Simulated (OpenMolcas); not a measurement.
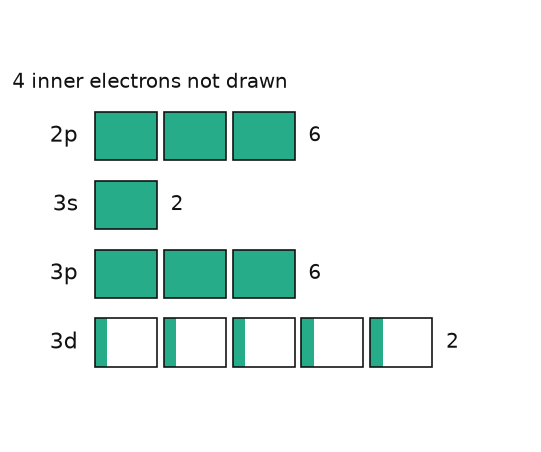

Fig. 1: The outer shells of the leading configuration of the lowest level: a box for each of the 2l + 1 orbitals, shaded by the share of the shell that is filled, with the electron count at the right.

## Multiconfigurational calculation for Cr⁴⁺

- system: Cr⁴⁺, among 6 point charges of −1.43 e at 1.8 Å, octahedron (Oh), whose field is part of the energies.
- method: state-averaged CASSCF, active space 2 electrons in the shell 3d, basis ANO-RCC-VTZP, DKH2 scalar Hamiltonian, spin-orbit coupling by RASSI with atomic mean-field integrals (OpenMolcas)

### Input
```
&GATEWAY
Coord
1

Cr 0.0 0.0 0.0
Basis=ANO-RCC-VTZP
Group=XYZ
NoMove
AngMom=0.0 0.0 0.0
AMFI
XField
3 Angstrom 0
1.800000 0.000000 0.000000 -1.430000
0.000000 1.800000 0.000000 -1.430000
0.000000 0.000000 1.800000 -1.430000
&SEWARD
&RASSCF
FileOrb=start.orb
Symmetry=1
Spin=3
nActEl=2 0 0
Inactive=3 6
Ras2=5 0
CIRoot=10 10 1
SDav=10
CIMx=300
Iter=120 100
PrWF=0.3
OrbListing=Nothing
MaxOrb=0
>>> COPY $Project.JobIph JOB001
&RASSCF
FileOrb=start.orb
Symmetry=1
Spin=1
nActEl=2 0 0
Inactive=3 6
Ras2=5 0
CIRoot=15 15 1
SDav=15
CIMx=300
Iter=120 100
PrWF=0.3
OrbListing=Nothing
MaxOrb=0
>>> COPY $Project.JobIph JOB002
&RASSI
NrOfJobIphs=2 10 15
1 2 3 4 5 6 7 8 9 10
1 2 3 4 5 6 7 8 9 10 11 12 13 14 15
IphNames
JOB001
JOB002
EJob
SpinOrbit
DIPRint=1.0
SOCoupling=1000.0
Subsets=2
Property=9
'ANGMOM' 1 'ANGMOM' 2 'ANGMOM' 3 'MLTPL  1' 1 'MLTPL  1' 2 'MLTPL  1' 3
'AMFI' 1 'AMFI' 2 'AMFI' 3
SOProperty=3
'ANGMOM' 1 'ANGMOM' 2 'ANGMOM' 3
```

The file start.orb holds starting orbitals from an earlier step. A driver script formed the levels outside the program, from RASSI's spin-orbit matrix and the active-space energies, averaged over the components of each term or state.

Launched with:
```bash
OMP_NUM_THREADS=1 MOLCAS_MEM=1689 MOLCAS_PROJECT=a pymolcas a.inp > a.log  # once for each step of the input, in one work folder
```

### Output (extracts)
```
--- SEWARD ---
Basis set label: CR.ANO-RCC...6S5P3D2F1G.

      Electronic valence basis set:
      ------------------
      Associated Effective Charge  24.000000 au
      Associated Actual Charge     24.000000 au
      Nuclear Model: Point charge

      Shell  nPrim  nBasis  Cartesian Spherical Contaminant
         s      21       6        X
         p      15       5        X
         d      10       3                 X
         f       6       2                 X
         g       4       1                 X
                  Relativistic Douglas-Kroll-Hess integrals:
                    - DKH order of Hamiltonian: 2
                    - DKH order of Properties : 0
                  Atomic mean-field integrals
--- RASSCF ---
Wave function specifications:
      -----------------------------

      Number of closed shell electrons          18
      Number of electrons in active shells       2
      Max number of holes in RAS1 space          0
      Max nr of electrons in RAS3 space          0
      Number of inactive orbitals                9
      Number of active orbitals                  5
      Number of secondary orbitals              45
      Spin quantum number                      1.0
      State symmetry                             1
Orbital specifications:
      -----------------------

      Symmetry species                           1   2
                                                ag  au
      Frozen orbitals                            0   0
      Inactive orbitals                          3   6
      Active orbitals                            5   0
      RAS1 orbitals                              0   0
      RAS2 orbitals                              5   0
      RAS3 orbitals                              0   0
      Secondary orbitals                        22  23
      Deleted orbitals                           0   0
      Number of basis functions                 30  29
      Number of CSFs                            10
      Number of root(s) required                10
      Iter CI   SX   CI       RASSCF       Energy    max ROT     max BLB   max BLB  Level Ln srch  Step   QN
          iter iter root      energy       change     param      element    value   shift minimum  type update
 Nr of preliminary CI iterations:   1
      Total energies have been shifted. Add                -1000.00 au
        1   1    9    0   -55.62506982    0.00E+00  -3.01E-01*   5  11 2 -5.95E-01*  0.00   0.00    SX    NO
        2   1    9    0   -56.05353619   -4.28E-01* -2.34E-02    6  12 2  1.76E-01*  0.15   0.00    SX    NO
        3   1    9    0   -56.06944829   -1.59E-02* -1.53E-02    5  11 2 -3.45E-02*  0.08   0.00    SX    NO
        4   1    8    0   -56.07052383   -1.08E-03* -6.66E-03    6  12 2  1.35E-02*  0.10   0.00    SX    NO
        5   1    8    0   -56.07064256   -1.19E-04* -2.21E-03    5  11 2 -4.18E-03*  0.09   0.74    QN   YES
        6   1    6    0   -56.07066057   -1.80E-05* -1.16E-04    1  10 2  9.62E-05   0.09   1.00    QN   YES
        7   1    5    0   -56.07066060   -3.06E-08*  2.59E-05    4  10 2  3.75E-05   0.09   0.78    QN   YES
        8   1    4    0   -56.07066060   -2.87E-09  -1.29E-06    3  10 1  3.24E-06   0.09   1.01    QN   YES
      Convergence after  8 iterations
        9   1    4    0   -56.07066060   -5.23E-12  -1.29E-06    3  10 1  3.95E-07   0.09   1.01    QN   YES
      Natural orbitals and occupation numbers for root  1
      sym 1:   0.969817   0.030183   0.030183   0.969817  -0.000000
      Natural orbitals and occupation numbers for root  2
      sym 1:   0.962065   0.962065   0.000000   0.037935   0.037935
      Natural orbitals and occupation numbers for root  3
      sym 1:   0.127004   0.872996   0.000000   0.872996   0.127004
::    RASSCF root number  1 Total energy:  -1056.10704895
::    RASSCF root number  2 Total energy:  -1056.10704895
::    RASSCF root number  3 Total energy:  -1056.10704895
::    RASSCF root number  4 Total energy:  -1056.09321339
::    RASSCF root number  5 Total energy:  -1056.09321339
::    RASSCF root number  6 Total energy:  -1056.09321339
::    RASSCF root number  7 Total energy:  -1056.07635124
::    RASSCF root number  8 Total energy:  -1056.00982258
::    RASSCF root number  9 Total energy:  -1056.00982258
::    RASSCF root number 10 Total energy:  -1056.00982258
--- RASSCF ---
Wave function specifications:
      -----------------------------

      Number of closed shell electrons          18
      Number of electrons in active shells       2
      Max number of holes in RAS1 space          0
      Max nr of electrons in RAS3 space          0
      Number of inactive orbitals                9
      Number of active orbitals                  5
      Number of secondary orbitals              45
      Spin quantum number                      0.0
      State symmetry                             1
Orbital specifications:
      -----------------------

      Symmetry species                           1   2
                                                ag  au
      Frozen orbitals                            0   0
      Inactive orbitals                          3   6
      Active orbitals                            5   0
      RAS1 orbitals                              0   0
      RAS2 orbitals                              5   0
      RAS3 orbitals                              0   0
      Secondary orbitals                        22  23
      Deleted orbitals                           0   0
      Number of basis functions                 30  29
      Number of CSFs                            15
      Number of root(s) required                15
      Iter CI   SX   CI       RASSCF       Energy    max ROT     max BLB   max BLB  Level Ln srch  Step   QN
          iter iter root      energy       change     param      element    value   shift minimum  type update
 Nr of preliminary CI iterations:   1
      Total energies have been shifted. Add                -1000.00 au
        1   1    7    0   -55.98641018    0.00E+00  -1.38E-02    5  13 1 -6.71E-03*  0.09   0.00    SX    NO
        2   1    8    0   -55.98691803   -5.08E-04*  3.66E-03    5  10 2 -7.55E-03*  0.08   0.00    SX    NO
        3   1    8    0   -55.98695685   -3.88E-05*  1.66E-03    5  10 2  1.83E-03*  0.08   0.00    SX    NO
        4   1    7    0   -55.98696180   -4.95E-06* -5.98E-04    5  10 2 -8.47E-04*  0.08   0.00    SX    NO
        5   1    7    0   -55.98696250   -6.98E-07* -1.70E-04    5  10 2  3.01E-04*  0.08   0.72    QN   YES
        6   1    4    0   -55.98696261   -1.18E-07*  1.23E-06    3  10 1 -3.62E-06   0.08   1.00    QN   YES
        7   1    2    0   -55.98696261   -1.34E-11  -1.62E-07    3  10 1 -6.88E-07   0.08   1.11    QN   YES
      Convergence after  7 iterations
        8   1    2    0   -55.98696261    6.82E-13  -1.62E-07    5  13 2 -9.41E-08   0.08   1.11    QN   YES
      Natural orbitals and occupation numbers for root  1
      sym 1:   0.650056   0.659617   0.000009   0.350366   0.339953
      Natural orbitals and occupation numbers for root  2
      sym 1:   0.299807   0.704429   0.000992   0.232706   0.762067
      Natural orbitals and occupation numbers for root  3
      sym 1:   0.774691   0.217142   0.316558   0.689419   0.002190
::    RASSCF root number  1 Total energy:  -1056.03014673
::    RASSCF root number  2 Total energy:  -1056.03014673
::    RASSCF root number  3 Total energy:  -1056.03014673
::    RASSCF root number  4 Total energy:  -1056.02588935
::    RASSCF root number  5 Total energy:  -1056.02588935
::    RASSCF root number  6 Total energy:  -1055.98904066
::    RASSCF root number  7 Total energy:  -1055.98904066
::    RASSCF root number  8 Total energy:  -1055.98904066
::    RASSCF root number  9 Total energy:  -1055.98127195
::    RASSCF root number 10 Total energy:  -1055.98127195
::    RASSCF root number 11 Total energy:  -1055.98127195
::    RASSCF root number 12 Total energy:  -1055.97989548
::    RASSCF root number 13 Total energy:  -1055.97639375
::    RASSCF root number 14 Total energy:  -1055.97639375
::    RASSCF root number 15 Total energy:  -1055.81859948
--- RASSI ---
SPIN-FREE ENERGIES:
  (Shifted by EMIN (a.u.) =      -1056.1070489468)

 SF State       Relative EMIN(au)   Rel lowest level(eV)    D:o, cm**(-1)      L_eff

     1             0.0000000000        0.0000000000              0.0000         3.0
     2             0.0000000000        0.0000000000              0.0000         3.0
     3             0.0000000000        0.0000000000              0.0000         3.0
     4             0.0138355571        0.3764846877           3036.5538         3.0
     5             0.0138355571        0.3764846877           3036.5538         3.0
     6             0.0138355571        0.3764846877           3036.5538         3.0
     7             0.0306977034        0.8353270650           6737.3671         3.0
    11             0.0769022128        2.0926158152          16878.0848         2.1
    12             0.0769022128        2.0926158152          16878.0848         2.1
    13             0.0769022128        2.0926158152          16878.0848         2.1
    14             0.0811595954        2.2084650983          17812.4723         2.4
    15             0.0811595954        2.2084650983          17812.4723         2.4
    10             0.0972263681        2.6456642554          21338.7213         1.0
     8             0.0972263681        2.6456642554          21338.7213         1.0
     9             0.0972263681        2.6456642554          21338.7213         1.0
    16             0.1180082854        3.2111690329          25899.8249         3.9
    17             0.1180082854        3.2111690329          25899.8249         3.9
    18             0.1180082854        3.2111690329          25899.8249         3.9
    19             0.1257769960        3.4225664177          27604.8598         4.0
    20             0.1257769960        3.4225664177          27604.8598         4.0
    21             0.1257769960        3.4225664177          27604.8598         4.0
    22             0.1271534651        3.4600220512          27906.9599         4.0
    23             0.1306551936        3.5553089372          28675.5004         3.8
    24             0.1306551936        3.5553089372          28675.5004         3.8
    25             0.2884494716        7.8491099840          63307.3414         0.2
     Dipole printing threshold changed to   1.00000000E+00
Eigenvalues of complex Hamiltonian:
   -----------------------------------
  (Shifted by EMIN (a.u.) =      -1056.1070489468)

 SO State       Relative EMIN(au)   Rel lowest level(eV)    D:o, cm**(-1)     J-value

     1            -0.0015375331        0.0000000000              0.0000         2.2
     2            -0.0015375331        0.0000000000              0.0000         1.8
     3            -0.0012676747        0.0073432188             59.2271         2.2
     4            -0.0012676747        0.0073432188             59.2271         2.2
     5            -0.0012676747        0.0073432188             59.2271         2.0
     6             0.0009342568        0.0672608279            542.4952         3.0
     7             0.0009342568        0.0672608279            542.4952         3.0
     8             0.0009342568        0.0672608279            542.4952         2.3
     9             0.0021778455        0.1011006017            815.4313         3.2
    10             0.0131021428        0.3983658730           3213.0375         2.4
    11             0.0133066863        0.4039317871           3257.9296         2.4
    12             0.0133066863        0.4039317871           3257.9296         2.4
    13             0.0133066863        0.4039317871           3257.9296         2.4
    14             0.0143476249        0.4322571677           3486.3892         2.4
    15             0.0143476249        0.4322571677           3486.3892         2.9
    16             0.0143476249        0.4322571677           3486.3892         3.0
    17             0.0145675191        0.4382407933           3534.6504         2.6
    18             0.0145675191        0.4382407933           3534.6504         3.1
    19             0.0309233473        0.8833055534           7124.3398         2.6
    20             0.0309233473        0.8833055534           7124.3398         2.9
    21             0.0309233473        0.8833055534           7124.3398         2.6
    22             0.0767955796        2.1315525843          17192.1310         1.6
    23             0.0767955796        2.1315525843          17192.1310         1.5
    24             0.0767955796        2.1315525843          17192.1310         1.8
    25             0.0809500829        2.2446023771          18103.9391         1.8
    26             0.0809500829        2.2446023771          18103.9391         1.9
    27             0.0956955794        2.6458477792          21340.2015         0.1
    28             0.0964952146        2.6676069604          21515.7011         0.6
    29             0.0964952146        2.6676069604          21515.7011         0.6
    30             0.0964952146        2.6676069604          21515.7011         1.0
    31             0.0981368986        2.7122794598          21876.0092         1.0
    32             0.0981368986        2.7122794598          21876.0092         1.8
    33             0.0981368986        2.7122794598          21876.0092         1.8
    34             0.0981993128        2.7139778362          21889.7075         1.0
    35             0.0981993128        2.7139778362          21889.7075         2.0
    36             0.1180418753        3.2539214669          26244.6466         3.0
    37             0.1180418753        3.2539214669          26244.6466         3.4
    38             0.1180418753        3.2539214669          26244.6466         3.0
    39             0.1257952392        3.4649012483          27946.3133         2.0
    40             0.1257952392        3.4649012483          27946.3133         3.6
    41             0.1257952392        3.4649012483          27946.3133         3.7
Weights of the five most important spin-orbit-free states for each spin-orbit state.

 SO State  Total energy (au)           Spin-free states, spin, and weights
 -------------------------------------------------------------------------------------------------------
    1        -0.001538       3 1.0  0.6290    1 1.0  0.1827    2 1.0  0.1632    5 1.0  0.0116    6 1.0  0.0094
    2        -0.001538       2 1.0  0.4867    1 1.0  0.4672    3 1.0  0.0209    4 1.0  0.0128    6 1.0  0.0070
    3        -0.001268       1 1.0  0.4932    3 1.0  0.4926    6 1.0  0.0047    4 1.0  0.0043    2 1.0  0.0039
    4        -0.001268       2 1.0  0.4907    3 1.0  0.4754    1 1.0  0.0236    5 1.0  0.0043    4 1.0  0.0041
    5        -0.001268       2 1.0  0.4951    1 1.0  0.4729    3 1.0  0.0217    5 1.0  0.0047    6 1.0  0.0037
    6         0.000934       3 1.0  0.4909    2 1.0  0.2946    1 1.0  0.2031    4 1.0  0.0046    5 1.0  0.0035
    7         0.000934       3 1.0  0.4921    1 1.0  0.2966    2 1.0  0.1998    4 1.0  0.0047    6 1.0  0.0040
    8         0.000934       2 1.0  0.4941    1 1.0  0.4888    3 1.0  0.0056    5 1.0  0.0052    6 1.0  0.0041
    9         0.002178       2 1.0  0.3333    3 1.0  0.3333    1 1.0  0.3333   22 0.0  0.0001    9 1.0  0.0000
   10         0.013102       6 1.0  0.3333    5 1.0  0.3333    4 1.0  0.3333    3 1.0  0.0000    1 1.0  0.0000
   11         0.013307       6 1.0  0.4634    5 1.0  0.4276    4 1.0  0.0838    7 1.0  0.0145    2 1.0  0.0043
   12         0.013307       6 1.0  0.4780    4 1.0  0.4354    5 1.0  0.0614    7 1.0  0.0145    1 1.0  0.0045
```

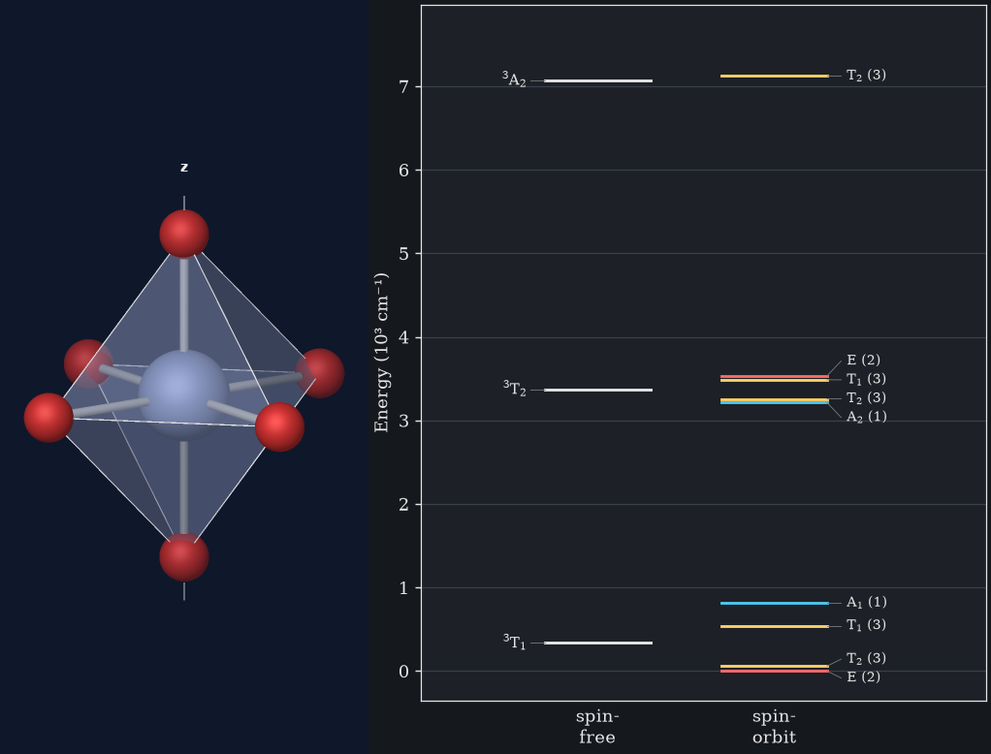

Fig. 2: Cr⁴⁺ (3d²) among 6 point charges of −1.43 e at 1.8 Å, arranged as: octahedron (Oh), with its levels. Labels give the representation in O, Td, D4 or D3 as the site allows (double group for half-integer spin) where it could be assigned and, in brackets, the degeneracy; spin-free states, where drawn, share the zero of the spin-orbit levels. The ground level is E, doubly degenerate, 100 % from states of spin multiplicity 3. Its principal g values are all close to zero. The next level lies at 59 cm⁻¹ (T₂). The lowest spin-free state is ³T₁, from the free-ion F term; of the same spin there follow at 3,040 cm⁻¹ (³T₂) and 6,740 cm⁻¹ (³A₂) above it. A ligand-field fit to the spin-free states gives |10Dq| = 3,720 cm⁻¹, B = 1,260 and C = 4,730 cm⁻¹ (rms misfit 50 cm⁻¹).

### Summary

- outcome: converged
- energy of the lowest spin-free term: −1056.10705 hartree
- energy of the lowest spin-orbit level: −1056.10859 hartree
- largest spread among components of a term: 0.0 cm⁻¹
- hardware: 1 thread of Intel Xeon (Granite Rapids), 16 GiB of memory available, shared host
- wall time: 3.4 s

### Notes

Without dynamic correlation the splittings between terms come out too large, often by 20 to 50 %. To bear in mind: point charges lack covalency, field too small at true ligand charges.
